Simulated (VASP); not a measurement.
## Lattice of MgO (Periclase) across functionals and dispersion corrections

Which functional gives the lattice of MgO (Periclase) as experiment finds it, and is a dearer one worth its cost? The levels: LDA, PBEsol, PBE, r2SCAN, PBE + D3(BJ), r2SCAN + rVV10, BLYP + D3(BJ) and RPBE. LASPH is on for some levels and off for others; the table marks which. The start is a cell from a database of measured crystal structures.

Method: LDA; plane waves and PAW (Mg, O), in the first sound run; inputs show where later runs differ, in VASP 6.6.1.

**Measured values to reproduce.**

“Infrared Optical Properties of Ferropericlase (Mg1-xFexO): Experiment and Theory” (2007, arxiv:0704.2267) quotes from earlier work for MgO, rocksalt (bulk crystal): lattice constant a (cubic lattice constant) 4.212 Å [literature value, temperature not stated].

The database entry behind the starting cell differs from later determinations by our own check (about 0.1 % long), so it need not match the best structure at ambient conditions.

### 1. The structure

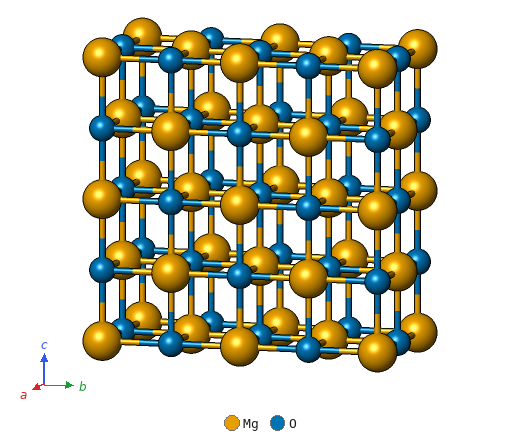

The starting structure, seen slightly off an axis (magnesium orange, oxygen blue). 1×2×2 cells are drawn. This picture shows the conventional cell, with its axes. Some periodic images of atoms are drawn too.

### 2. Relaxation with LDA

The start need not lie at this functional's minimum. ISIF = 3 frees volume, shape and positions, and EDIFFG sets the threshold on forces and stress at which the search stops. LDA, the lowest rung, knows the local density alone.

Contents of INCAR:

```
SYSTEM = MgO
PREC = Accurate
ENCUT = 560
EDIFF = 1E-06
NELM = 100
ISMEAR = -1
SIGMA = 0.05
LREAL = .FALSE.
ALGO = Normal
GGA = CA
NBANDS = 10
LORBIT = 11
LWAVE = .FALSE.
LCHARG = .FALSE.
KPAR = 2
IBRION = 2
NSW = 60
ISIF = 3
EDIFFG = -0.01
```

Contents of POSCAR:

```
MgO
1.0
    0.0000000000      2.1085000000      2.1085000000
    2.1085000000      0.0000000000      2.1085000000
    2.1085000000      2.1085000000      0.0000000000
Mg O
1 1
Direct
    0.0000000000      0.0000000000      0.0000000000
    0.5000000000      0.5000000000      0.5000000000
```

Contents of KPOINTS:

```
Automatic mesh
0
Gamma
9 9 9
0 0 0
```

The projector-augmented-wave data sets are Mg and O (PBE family, release 64).

On the command line:

```sh
mpirun -np 2 vasp_std
```

Output:

```text
[banner, memory and clock lines left out]
running    2 mpi-ranks, on    1 nodes
 distrk:  each k-point on    1 cores,    2 groups
 distr:  one band on    1 cores,    1 groups

 POSCAR found type information on POSCAR MgO
 POSCAR found :  2 types and       2 ions
|                                                                             |
|               ----> ADVICE to this user running VASP <----                  |
|                                                                             |
|     You enforced a specific xc type in the INCAR file but a different       |
|     [... a line on the potential file left out ...]
|     I HOPE YOU KNOW WHAT YOU ARE DOING!                                     |
|                                                                             |

 LDA part: xc-table for (Slater(with rela. corr.)+CA(PZ))
 , standard interpolation
 POSCAR, INCAR and KPOINTS ok, starting setup
 FFT: planning ... GRIDC
 FFT: planning ... GRID_SOFT
 FFT: planning ... GRID
 WAVECAR not read
 entering main loop
       N       E                     dE             d eps       ncg     rms          rms(c)
DAV:   1     0.155529517326E+02    0.15553E+02   -0.48521E+03   780   0.755E+02
DAV:   2    -0.140517956900E+02   -0.29605E+02   -0.28926E+02   792   0.146E+02
DAV:   3    -0.147250202239E+02   -0.67322E+00   -0.67254E+00   852   0.203E+01
DAV:   4    -0.147266262317E+02   -0.16060E-02   -0.16060E-02   762   0.110E+00
DAV:   5    -0.147266311605E+02   -0.49288E-05   -0.49288E-05   794   0.607E-02    0.664E+00
DAV:   6    -0.133681937169E+02    0.13584E+01   -0.81818E+00   708   0.167E+01    0.224E+00
DAV:   7    -0.133302996412E+02    0.37894E-01   -0.59040E-02   742   0.230E+00    0.127E+00
DAV:   8    -0.133077996530E+02    0.22500E-01   -0.28743E-02   716   0.188E+00    0.198E-01
DAV:   9    -0.133076039895E+02    0.19566E-03   -0.18589E-04   790   0.113E-01    0.137E-01
DAV:  10    -0.133074664392E+02    0.13755E-03   -0.33359E-04   738   0.171E-01    0.849E-03
DAV:  11    -0.133074656481E+02    0.79109E-06   -0.39101E-06   760   0.115E-02
   1 F= -.13307466E+02 E0= -.13307466E+02  d E =-.133075E+02
 curvature:   0.00 expect dE= 0.000E+00 dE for cont linesearch  0.000E+00
 trial: gam= 0.00000 g(F)=  0.724E-62 g(S)=  0.409E-01 ort = 0.000E+00 (trialstep = 0.100E+01)
 search vector abs. value=  0.409E-01
 bond charge predicted
       N       E                     dE             d eps       ncg     rms          rms(c)
DAV:   1    -0.134851467399E+02   -0.17768E+00   -0.32801E+00   718   0.158E+01    0.305E+00
DAV:   2    -0.133232576988E+02    0.16189E+00   -0.10349E+00   722   0.640E+00    0.329E-01
DAV:   3    -0.133215860562E+02    0.16716E-02   -0.13040E-02   714   0.114E+00    0.189E-01
DAV:   4    -0.133206902208E+02    0.89584E-03   -0.92870E-04   740   0.254E-01    0.559E-02
DAV:   5    -0.133206564918E+02    0.33729E-04   -0.16411E-04   740   0.867E-02    0.116E-02
DAV:   6    -0.133206560508E+02    0.44099E-06   -0.26128E-06   470   0.123E-02
   2 F= -.13320656E+02 E0= -.13320656E+02  d E =-.131904E-01
 trial-energy change:   -0.013190  1 .order   -0.012449   -0.040889    0.015992
 step:   0.7341(harm=  0.7188)  dis= 0.00000  next Energy=   -13.322768 (dE=-0.153E-01)
 bond charge predicted
       N       E                     dE             d eps       ncg     rms          rms(c)
DAV:   1    -0.133344803335E+02   -0.13824E-01   -0.23020E-01   720   0.413E+00    0.813E-01
DAV:   2    -0.133230053716E+02    0.11475E-01   -0.75259E-02   728   0.173E+00    0.813E-02
DAV:   3    -0.133228787364E+02    0.12664E-03   -0.87440E-04   714   0.289E-01    0.467E-02
DAV:   4    -0.133228175498E+02    0.61187E-04   -0.63095E-05   736   0.682E-02    0.148E-02
DAV:   5    -0.133228151086E+02    0.24412E-05   -0.11452E-05   702   0.225E-02    0.295E-03
DAV:   6    -0.133228151049E+02    0.36761E-08   -0.21239E-07   356   0.336E-03
   3 F= -.13322815E+02 E0= -.13322815E+02  d E =-.153495E-01
 curvature:  -0.36 expect dE=-0.669E-07 dE for cont linesearch -0.669E-07
 trial: gam= 0.00000 g(F)=  0.477E-66 g(S)=  0.187E-06 ort =-0.874E-04 (trialstep = 0.947E+00)
 search vector abs. value=  0.187E-06
 reached required accuracy - stopping structural energy minimisation
```

Elapsed: 8.2 s, on 2 MPI ranks of Intel Xeon Platinum 8488C (Sapphire Rapids), shared host; peak memory 0.26 GiB; 15 s of CPU time.

The logs omit lines about the potential files and the build; timing stands in the text.

From OUTCAR (step 2):

```text
ion  position               nearest neighbor table
   1  0.000  0.000  0.000-   2 2.11   2 2.11   2 2.11   2 2.11   2 2.11   2 2.11
   2  0.500  0.500  0.500-   1 2.11   1 2.11   1 2.11   1 2.11   1 2.11   1 2.11

  LATTYP: Found a face centered cubic cell.
 ALAT       =     4.2170000000

 Subroutine GETGRP returns: Found 48 space group operations
 (whereof 48 operations were pure point group operations)

The static configuration has the point symmetry O_h .

 Found     35 irreducible k-points:

   k-points           NKPTS =     35   k-points in BZ     NKDIM =     35   number of bands    NBANDS=     10

   dimension x,y,z NGX =    24 NGY =   24 NGZ =   24
   dimension x,y,z NGXF=    48 NGYF=   48 NGZF=   48

   ENCUT  =  560.0 eV  41.16 Ry    6.42 a.u.   5.75  5.75  5.75*2*pi/ulx,y,z

   NELECT =       8.0000    total number of electrons

 k-points in reciprocal lattice and weights: Automatic mesh
   0.00000000  0.00000000  0.00000000       0.001
   0.11111111  0.00000000  0.00000000       0.011
   0.22222222  0.00000000  0.00000000       0.011
   0.33333333  0.00000000  0.00000000       0.011
   0.44444444  0.00000000  0.00000000       0.011
   0.11111111  0.11111111  0.00000000       0.008
   0.22222222  0.11111111  0.00000000       0.033
   0.33333333  0.11111111  0.00000000       0.033
   0.44444444  0.11111111  0.00000000       0.033
[...]
-0.33333333  0.44444444  0.11111111       0.033
  -0.33333333  0.44444444  0.22222222       0.033

 average (electrostatic) potential at core
       1 -34.0420       2 -69.2259

 E-fermi :   4.1502

 k-point     1 :       0.0000    0.0000    0.0000
  band No.  band energies     occupation
      1     -14.0904      2.00000
      2       3.1034      2.00000
      3       3.1034      2.00000
      4       3.1034      2.00000
      5       8.1476      0.00000
      6      18.8347      0.00000
      7      18.8347      0.00000
      8      18.8347      0.00000
      9      22.9433      0.00000
    ...

 k-point     2 :       0.1111    0.0000    0.0000
  band No.  band energies     occupation
      1     -13.9466      2.00000
      2       2.3039      2.00000
      3       3.0131      2.00000
      4       3.0131      2.00000
      5       8.8869      0.00000
      6      17.4063      0.00000
      7      19.1436      0.00000
      8      19.1436      0.00000
      9      23.8604      0.00000
    ...

 k-point     3 :       0.2222    0.0000    0.0000
  band No.  band energies     occupation
      1     -13.5571      2.00000
      2       0.7401      2.00000
      3       2.7941      2.00000
      4       2.7941      2.00000
      5      10.1737      0.00000
      6      15.8975      0.00000
      7      19.7110      0.00000
      8      19.7110      0.00000
      9      23.2659      0.00000
    ...

  Total        0.0016067      0.0016067      0.0016067     -0.0000000      0.0000000     -0.0000000
  in kB        0.1429444      0.1429444      0.1429444     -0.0000000      0.0000000     -0.0000000
  external PRESSURE =       0.1429444 kB  Pullay stress =       0.0000000 kB

  energy-cutoff  :      560.00
  volume of cell :       18.01
      direct lattice vectors                 reciprocal lattice vectors
    -0.000000000  2.080433513  2.080433513    -0.240334525  0.240334525  0.240334525
     2.080433513  0.000000000  2.080433513     0.240334525 -0.240334525  0.240334525
     2.080433513  2.080433513  0.000000000     0.240334525  0.240334525 -0.240334525

 POSITION                                       TOTAL-FORCE (eV/Angst)
 -----------------------------------------------------------------------------------
      0.00000      0.00000      0.00000         0.000000      0.000000     -0.000000
      2.08043      2.08043      2.08043         0.000000      0.000000      0.000000
 -----------------------------------------------------------------------------------
    total drift:                               -0.000000     -0.000000      0.000000

  FREE ENERGIE OF THE ION-ELECTRON SYSTEM (eV)
  ---------------------------------------------------
  free  energy   TOTEN  =       -13.3228151049 eV

  energy  without entropy=      -13.3228151049  energy(sigma->0) =      -13.32281510

 reached required accuracy - stopping structural energy minimisation

 total charge
# of ion       s       p       d       tot
------------------------------------------
    1        0.157   0.196   0.090   0.444
    2        1.526   3.557   0.000   5.083
--------------------------------------------------
tot          1.683   3.753   0.090   5.526

[... 3 further parts left out ...]
```

CONTCAR:

```
MgO
   1.00000000000000
    -0.0000000000000000    2.0804335125708264    2.0804335125708264
     2.0804335125708264    0.0000000000000000    2.0804335125708264
     2.0804335125708264    2.0804335125708264    0.0000000000000000
  Mg              O
     1     1
Direct
     0.0000000000000000    0.0000000000000000    0.0000000000000000
     0.5000000000000000    0.5000000000000000    0.5000000000000000
```

The gap is read on the k-mesh alone, so it is an upper bound where the band edges lie off the mesh. The PAW data sets were made with PBE, though LDA sets exist; this is a small mismatch. The run keeps the 48 symmetry operations of its start, so it cannot find a distortion of lower symmetry.

The steps of the relaxation:

```csv
step,energy less that of the first step (eV),largest force (eV/Å),pressure (GPa),volume (Å³)
1,0.0000,0.0000,-6.42,18.75
2,-0.0132,0.0000,2.65,17.75
3,-0.0153,0.0000,0.01,18.01
```

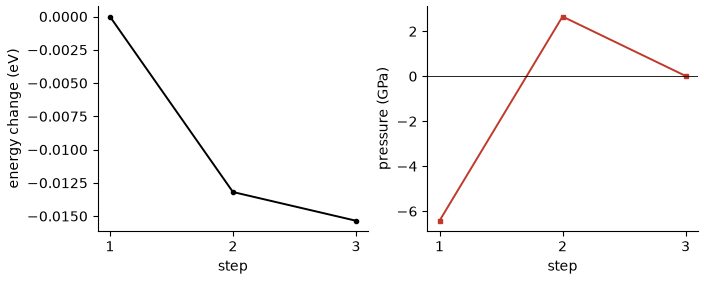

Energy and pressure along the relaxation.

```csv
"conventional cell, symmetrised",before,after,change
a (Å),4.217,4.161,-1.3 %
b (Å),4.217,4.161,-1.3 %
c (Å),4.217,4.161,-1.3 %
volume (Å³/atom),9.37,9.00,-3.9 %
```

The relaxed structure:

```xyz
2
Lattice="0.0000 2.0804 2.0804 2.0804 0.0000 2.0804 2.0804 2.0804 0.0000" Properties=species:S:1:pos:R:3 pbc="T T T"
Mg    0.0000    0.0000    0.0000
O     2.0804    2.0804    2.0804
```

Numbers from this step:

* electrons: 8
* bands: 10
* irreducible k-points: 35
* symmetry operations: 48
* free energy (TOTEN): -13.32 eV
* Fermi energy: 4.150 eV
* pressure: 0.01429 GPa
* metallic: no
* valence top at k: 0, 0, 0
* conduction bottom at k: 0, 0, 0
* least direct gap at k: 0, 0, 0
* SCF cycles over all ionic steps: 23
* gap on the k-mesh: 5.044 eV
* least direct gap on the k-mesh: 5.044 eV

It ends with forces that vanish by symmetry and a pressure of 0.01 GPa. The volume lies -3.9 % from that of the database's start, which holds the thermal and zero-point expansion of its experiment. LDA is known to overbind. The conventional cell has a = 4.161 Å.

(Continued in part 2 of 3.)

[Lines on the potential files, build, host, timing and source positions are cut from VASP's logs without a mark.]

[Logs are printed without paths, hosts, clocks, repeated set-up lines and the standing remarks that a program may print on its own settings, such as how far it seeks lower states.]

[Hosts, paths, dates, database ids (printed as entryN), source tags and the programs' standing remarks are cut or masked in the printed files.]

[A measured line is paired with the nearest computed mode of its activity, which favours agreement.]

[In band tables of VASP the shares of atoms and orbitals are scaled to a sum of 1 inside the atoms' spheres.]
